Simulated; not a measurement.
# SiC (P6_3mc): ε0 across the axis, mean against strain, fitted and tested on a withheld row

System: SiC (P6_3mc), 4 C and 4 Si in the cell. From the study “SiC (P6_3mc) under uniaxial strain along c”.

Method: DFT LDA, scalar-relativistic, plane waves, PAW; PAW set soft_1. Settings shared by all rows: cutoff 420 eV, 9×9×4 k-mesh. The PAW files were made for PBE; the program adapts parts of them to the functional of the run, but their partial waves stay those of PBE, an approximation that was not tested in this session. Only the zone centre was solved, so an instability at another wavevector cannot show here.

Stress is positive in compression; energies are extrapolated to zero smearing, and E0 is that at rest; the edges not held and the atoms are relaxed in each cell.

Results; the value marked ? is withheld:

```tsv
strain (%)	ε0 across the axis, mean
-4	10.380
-3	10.345
-2	10.316
-1	10.290
0	10.268
1	10.248
2	10.228
3	10.210
4	?
```

**Question.** What ε0 across the axis, mean should the row at strain = 4 % hold? Fit a suitable law to the other rows.

**Law.** No simple law fixes how ε0 follows the strain; it is smooth while the state stays the same, so a cubic is fitted. In symbols, ε0 = c0 + c1 x + c2 x² + c3 x³, x in %.

**Fit.** Least squares on 8 rows gives c0 = 10.2679, c1 = -0.021154, c2 = 0.0010768 and c3 = -1.5909e-4.

```tsv
strain (%)	computed	fit	computed − fit
-4	10.380	10.3799	0.0001
-3	10.345	10.3453	-0.0003
-2	10.316	10.3158	0.0002
-1	10.290	10.2903	-0.0003
0	10.268	10.2679	0.0001
1	10.248	10.2477	0.0003
2	10.228	10.2286	-0.0006
3	10.210	10.2098	0.0002
```

At zero strain ε0 changes by -0.206 % for each percent of strain.

**Prediction.** At strain = 4 % the law predicts 10.1903. The computed value is 10.192, 0.0017 above the prediction (under 0.1 % of it). The row lies beyond the fitted rows, so this is an extrapolation. The miss is 5.3 times the rms residual of the fit, 0.0003.

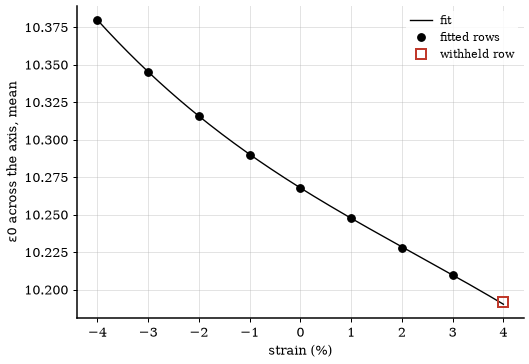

The rows, the fitted law and the withheld row.

Measured cost of this study's runs, whether or not they are used above (LDA, SiC, 8 atoms, k-mesh 9×9×4, cutoff 420 eV), all on 8 threads of Arm Neoverse V1, shared host:

| run | runs | wall time |
| --- | --- | --- |
| cell relaxation | 10 | 4.5 to 14 s each |
| DFPT phonons | 9 | 43 to 45 s each |

[Logs are printed without paths, hosts, clocks, repeated set-up lines and the standing remarks that a program may print on its own settings, such as how far it seeks lower states.]

[Hosts, paths, dates, database ids (printed as entryN), source tags and the programs' standing remarks are cut or masked in the printed files.]
